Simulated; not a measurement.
# Charge state +2 of V_O (site 1) in NbPO5 (P4/nmm), part 2 of 2

One charge state (+2) of a vacancy in NbPO5 (P4/nmm), run in a cell of 56 host atoms with 1 O taken out.

Plane-wave PAW DFT, PBEsol; relaxation and single points of a defect supercell at fixed charge in a uniform background.

So far: Starting point; Relaxing the atoms, PBEsol.

## 2. Relaxing the atoms, PBEsol (continued)

Level of this step: plane-wave PAW DFT, PBEsol; relaxation of all atoms of a defect supercell at fixed charge in a uniform background.

Step by step:

```tsv
step	energy less that of the first step (eV)	largest force component (eV/Å)
1	0.0000	4.3068
2	-2.3676	3.6132
3	-3.4430	3.8124
4	-4.1470	2.1817
5	-4.6060	0.6120
6	-4.8467	0.7575
7	-5.2456	1.5631
8	-5.9277	1.8706
9	-6.4047	1.2824
10	-6.3927	2.0513
11	-6.6466	0.6188
12	-6.6892	0.1667
13	-6.7091	0.2139
14	-6.7201	0.2975
15	-6.7349	0.0529
16	-6.7349	0.0516
17	-6.7375	0.0745
18	-6.7381	0.0328
19	-6.7383	0.0268
20	-6.7385	0.0095
```

Relaxation step 10 was tried and not accepted.

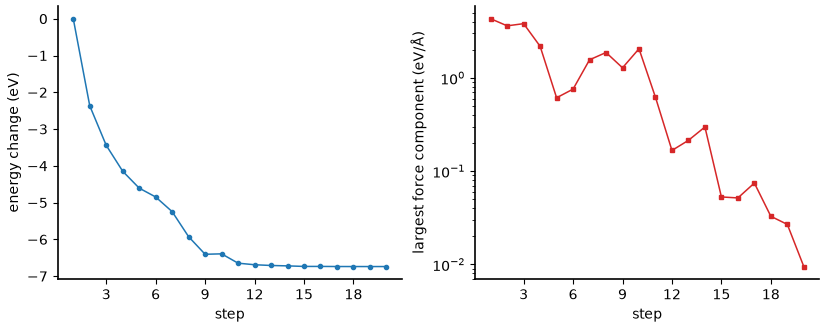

Energy and largest force along the relaxation.

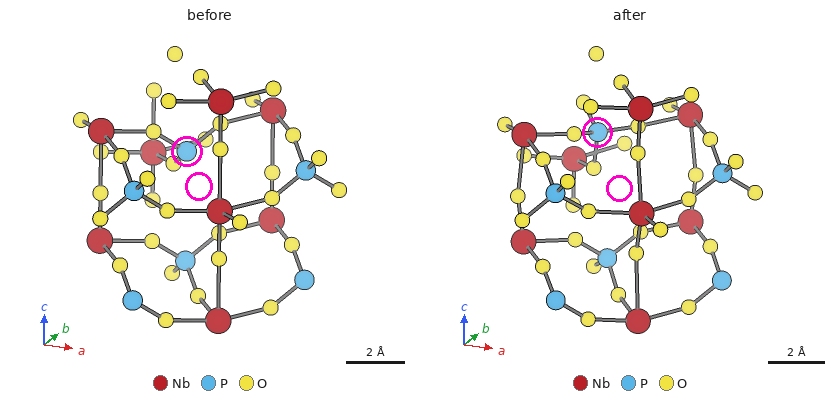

Before and after: the atoms that start within 5 Å of the centre. P34, which moves most, is ringed if it is among them. A ring with no atom in it marks the empty centre. Bonds to atoms that aren't drawn are left out.

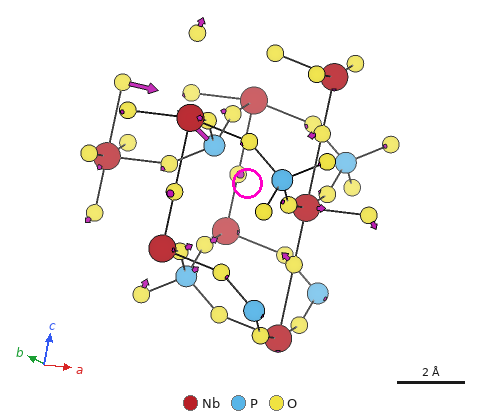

Displacements in the relaxation from the typed sites near the centre, exaggerated, the mean shift taken out; the longest in the cell stands for 1.10 Å. A ring marks the centre wherever it is empty. Bonds to atoms that aren't drawn are left out.

The atoms that moved most (Å, from the sites as typed, ahead of the random displacement, the mean shift of all atoms taken out):

```tsv
atom	dx	dy	dz	length
P34	-0.966	0.001	0.536	1.104
O43	0.808	0.001	0.020	0.808
O16	-0.239	0.000	0.138	0.277
O27	0.037	0.001	0.262	0.265
Nb30	0.237	0.000	0.050	0.243
O55	0.158	0.002	-0.180	0.239
O44	-0.205	0.000	-0.087	0.223
O41	-0.015	-0.220	-0.023	0.222
```

The largest force component ends at 0.0095 eV/Å, within the tolerance of 0.02 eV/Å. The energy fell by 6.74 eV, counted from the randomly displaced start.

Neighbours of the ideal centre at the end:

```tsv
atom	distance (Å)
Nb30	2.217
O16	2.562
O37	2.573
O40	2.574
O54	2.593
P34	2.631
O44	2.636
O51	2.720
O53	2.721
O9	2.744
O12	2.745
```

Among the atoms that came to bonding distance: P34–O43 1.59 Å (from 3.43).

## 3. Single point on the relaxed structure

The relaxed structure is kept and the sampling changed to a 2×2×2 shifted mesh. This run also reports how far each state near the gap is spread.

The sampling is now a 2×2×2 shifted mesh.

File qp2.point/input.yaml:

```yaml
crystal:
  checkpoint: "../qp2.relax.run"
  host: checkpoint
total_charge: 2
basis:
  ecutwfc: 420
  xc_grid: 2
hamiltonian:
  xc: pbesol
kpoints:
  mp_grid: { grid: [2, 2, 2], shift: [0.5, 0.5, 0.5] }
scf:
  occupations: { method: fermi_dirac, width: 0.01 }
  max_iter: 80
output:
  forces: true
  eigenvalues: true
  charged_corrections:
    epsilon: [4.22, 4.22, 4.06]
    static_epsilon: [14.19, 14.19, 7.81]
    defect_position: [0.596732, 0.403268, 0.644884]
  eigenstates: { localisation: true }
  populations: true
  band_densities: [{ bands: [v1, v1] }, { bands: [c1, c1] }]
  write_density: true
  write_potential: true
  volumetric_format: npy
  elf: true
checkpoint:
  read: "../qp2.relax.run"
  write: "../qp2.point.run"
  compress: false
  write_wavefunctions: false
  write_every: 100000
```

The run is started by

```sh
$ dft run input.yaml --threads 4 --pin off --max-ram 6594MiB --backend cpu --events-out ev --progress --plain --runs-dir out
```

Numbers of over 12 decimals in the logs are rounded to 6 here.

What it wrote:

```text
[...]
crystal.checkpoint: the structure is that of <dir>, a `relax` run, at its step 20: its result, under pbesol at a charge of 2 e; 55 atoms read, 0 with a starting moment; crystal.structure_sha256 for this input is
[...]
Crystal: 55 atoms, lattice volume = 677.446 Å³
Basis set: ecut = 420 eV, 13311 PW (Γ), exchange–correlation on 128×128×120 points (8 copies of the dense FFT grid, shifted against one another)
Bands: 243, of which v1, the nominal top of the filled ones, is band 188 counted from 1 (187 counted from 0)
Symmetry: 1 space group operations
[...]
k-points: 4 of 8 (time reversal used)
[...]
Stability of the state it starts from, as read at its close in the unpolarized treatment: not read negative (Ritz values of 1 − χ₀K, real part plus size of imaginary part, from 1.1 to 1.2, by its mixing steps under no symmetry)
[...]
iter 1 solved again at ethr=1.84e-5 eV; its pass at ethr=3.10e-3 eV (dr2=6.93e-2 eV) is discarded
[...]
SCF iter  10: F=-63809.956202 eV  HF=-63809.956202 eV  |F-HF|=5.59e-9  |Δ(HF+E_count)|=   2.93e-8  Δρ=1.39e-6  dr2=1.33e-8  ethr=2.66e-11  ⟨swp⟩=10.2  Hψ=6076  notcnv=0
SCF 1 converged in 10 iterations: F = -63809.956202 eV  dr2 = 1.33e-8
[...]
SCF converged after 10 iterations
Free energy (F): -63809.956202 eV
[...]
Internal energy: -63809.956202 eV  (E = F + TS)
E sigma→0 (E₀):  -63809.956202 eV
Fermi energy:    6.879855 eV
[...]
--- Forces (eV/Å), atoms counted from 1 ---
  atom   1  Nb     0.19808081     0.00083941     0.25780325
  atom   2  Nb    -0.62706159    -0.00001148    -0.02196464
  [... 6 atoms left out ...]
  atom   9  O     -0.00048240     0.03652626     0.00787322
  [... 6 atoms left out ...]
  atom  16  O      0.53761936     0.00026126    -0.06216363
  [... 13 atoms left out ...]
  atom  30  Nb    -0.59516172    -0.00050651    -0.01421628
  [... 3 atoms left out ...]
  atom  34  P      0.08014647    -0.00018834    -0.02288855
  [... 2 atoms left out ...]
  atom  37  O      0.04013383     0.01092486     0.00760449
  [... 2 atoms left out ...]
  atom  40  O      0.04065258    -0.01078035     0.00795009
  [... 3 atoms left out ...]
  atom  44  O      0.56755172     0.00038842     0.06368769
  [... 6 atoms left out ...]
  atom  51  O      0.01572711     0.00003445    -0.00334307
  [... 1 atom left out ...]
  atom  53  O      0.01515277    -0.00001928    -0.00317609
  atom  54  O     -0.00708640    -0.00017519    -0.00503675
  [... 1 atom left out ...]
  max |Σ_I F_I| component: 1.38e-5 eV/Å
[...]
F Makov-Payne    = n/a  (the rows are of the electrons' constant alone; dft place-levels tells what screens the charge)
[...]
--- Band table (eV) ---
[...]
[... further k-points left out ...]
--- Löwdin populations: 55 sites ---
  site symbol       q [e]
     0     Nb     11.3506
     1     Nb     11.3774
  [... 6 atoms left out ...]
     8      O      6.6697
  [... 6 atoms left out ...]
    15      O      6.4531
  [... 13 atoms left out ...]
    29     Nb     11.3665
  [... 3 atoms left out ...]
    33      P      2.8021
  [... 2 atoms left out ...]
    36      O      6.6736
  [... 2 atoms left out ...]
    39      O      6.6735
  [... 3 atoms left out ...]
    43      O      6.4973
  [... 6 atoms left out ...]
    50      O      6.6665
  [... 1 atom left out ...]
    52      O      6.6665
    53      O      6.6339
  [... 1 atom left out ...]
  spilling = 0.010846 (of n_electrons = 376.000000)
--- Band densities, each state counted as filled ---
  window                                       electrons  max residual (eV)  cut levels
  bands: [v1, v1]                               2.000000             3.5e-9           0
  bands: [c1, c1]                               2.000000             2.5e-4           0
```

It took 55 s on 4 threads of Arm Neoverse V2, shared host; peak memory 3.1 GiB; 3.5 min of CPU time.

In the SCF lines HF is the Harris–Foulkes energy and dr2 the Hartree energy of the density residual, in eV; the loop may stop once dr2 is under the threshold and the program's other checks hold. Hψ counts applications of the Hamiltonian.

Under PBEsol at a 2×2×2 shifted mesh the largest force component on this structure is 0.63 eV/Å, so it isn't at rest in these settings.

States next to the filling edge at the first k-point, on the run's own zero (eigenstates.tsv). The participation number counts the atoms that a state is spread over, of 55; bands count from 0.

```tsv
spin	band	energy (eV)	occupation	participation	largest share on	share
both	182	5.036	2.00	28.6	O46	0.06
both	183	5.124	2.00	23.5	O12	0.09
both	184	5.182	2.00	25.5	O16	0.07
both	185	5.300	2.00	25.8	O10	0.08
both	186	5.345	2.00	24.4	O10	0.09
both	187	5.438	2.00	22.6	O18	0.07
both	188	8.322	0.00	3.8	Nb1	0.49
both	189	8.340	0.00	3.7	Nb1	0.50
both	190	8.806	0.00	7.6	Nb1	0.25
both	191	8.875	0.00	7.3	Nb29	0.27
both	192	9.001	0.00	9.8	Nb2	0.26
```

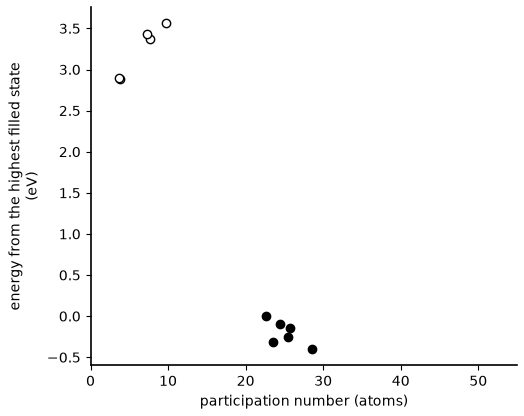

States next to the filling edge at the first k-point: energy against spread. Filled marks are occupied, open marks empty.

Under PBEsol at the first k-point of a 2×2×2 shifted mesh, the highest filled state is spread over 23 of 55 atoms, and the lowest empty one, 2.88 eV above it, is spread over 4 of 55 atoms.

Löwdin populations of the atoms near the centre, and their excess over far atoms of the same element, which can also hold differences between inequivalent host sites (the log counts sites from 0):

```tsv
atom	distance from the centre (Å)	electrons	excess
Nb30	2.22	11.367	0.003
O16	2.56	6.453	-0.181
O37	2.57	6.674	0.039
O40	2.57	6.674	0.039
O54	2.59	6.634	0.000
P34	2.63	2.802	0.015
O44	2.64	6.497	-0.137
O51	2.72	6.667	0.032
```

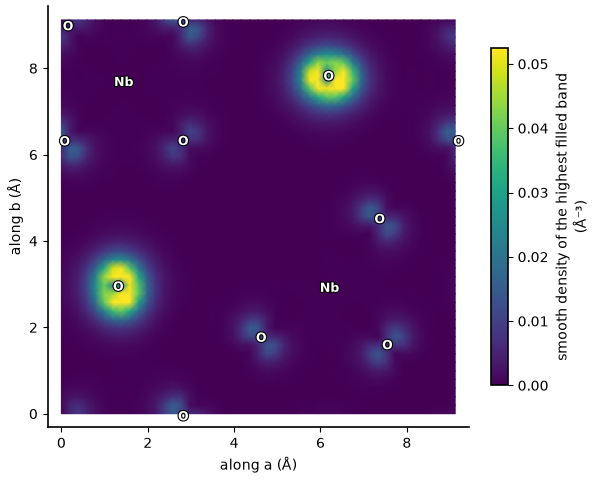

Smooth density of the highest filled band in the ab plane at fractional z = 0.642, through the centre, with atoms of Nb and O within 0.45 Å of it.

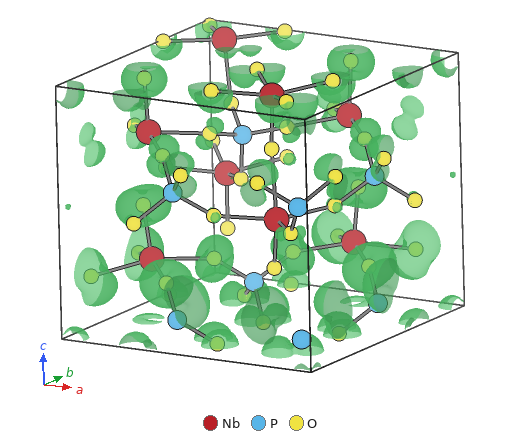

Surface of smooth density of the highest filled band = 0.012 Å⁻³, which holds about 70 % of the integral of its size. Bonds to atoms that aren't drawn are left out.

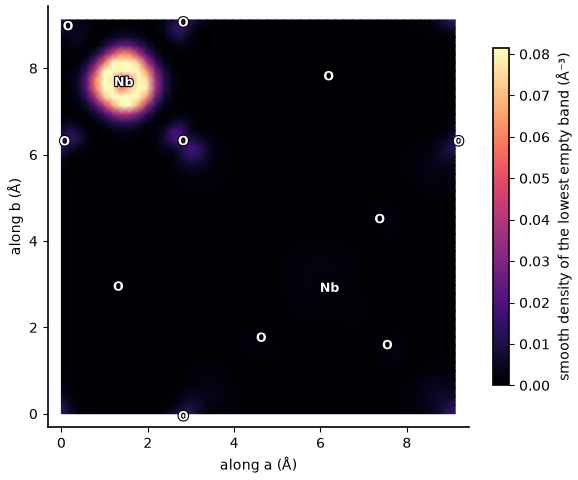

Smooth density of the lowest empty band in the ab plane at fractional z = 0.642, through the centre, with atoms of Nb and O within 0.45 Å of it.

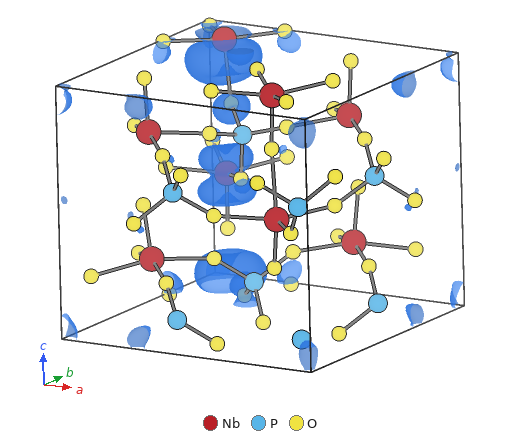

Surface of smooth density of the lowest empty band = 0.022 Å⁻³, which holds about 70 % of the integral of its size. Bonds to atoms that aren't drawn are left out.

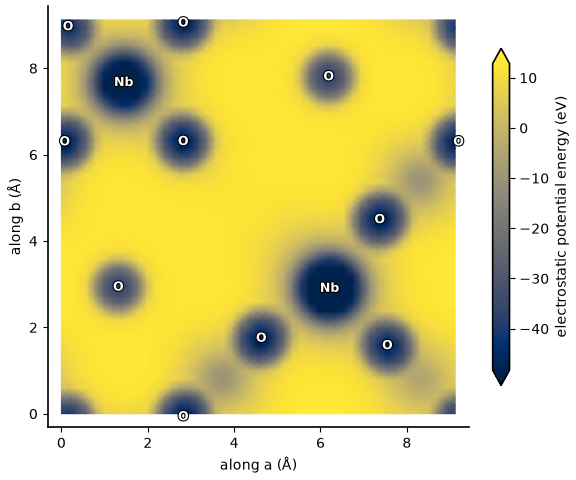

Electrostatic potential energy in the ab plane at fractional z = 0.642, through the centre, with atoms of Nb and O within 0.45 Å of it. With pseudopotentials it is smooth inside the atoms' cores, unlike the true potential.

## 4. Summary of results

```
charge                                                                 : +2
total moment                                                           : none, the run has no spin polarisation
energy gained in the first finished relaxation of this state as set up : 6.74 eV, from the randomly displaced start
largest displacement from the ideal sites                              : 1.10 Å
atoms nearest to the centre                                            : Nb 2.22, O 2.56, O 2.57, O 2.57, O 2.59, P 2.63, O 2.64 Å
highest filled state at the first k-point                              : spread over 23 of 55 atoms
lowest empty state at the first k-point                                : 2.88 eV above it, spread over 4 of 55 atoms
```

At charge +2 the cell relaxes by 6.74 eV from its start (a figure that depends in part on that start) in its first finished relaxation; after the last one (PBEsol) atoms stand up to 1.10 Å from the ideal sites; at the first k-point the highest filled state is spread over 23 of 55 atoms and the lowest empty one lies 2.88 eV above it. The energy fell by 6.738 eV from the randomly displaced start; against the sites as typed, P34 ends farthest off, by 1.10 Å, once the mean shift is taken out. Atoms in the farther half of the cell moved by 0.11 Å (median): the host may distort by itself, the coarse k-points may move its atoms, or the cell is too small for the defect's strain, so these moves and energies may not be those of an isolated defect. What this leaves open: the images are only 8.1 Å apart; PBEsol makes the gap too small and tends to spread out bound carriers; force components of up to 0.63 eV/Å remain in a run at the final settings.

[Logs are printed without paths, hosts, clocks, repeated set-up lines and the standing remarks that a program may print on its own settings, such as how far it seeks lower states.]

[Hosts, paths, dates, database ids (printed as entryN), source tags and the programs' standing remarks are cut or masked in the printed files.]

[A defect's name tells the site on which it was built; relaxed atoms can leave that site.]

[For some hosts the program warned that the k-mesh of the response run may be too coarse for force constants and the static dielectric constant; such warnings are not shown here.]
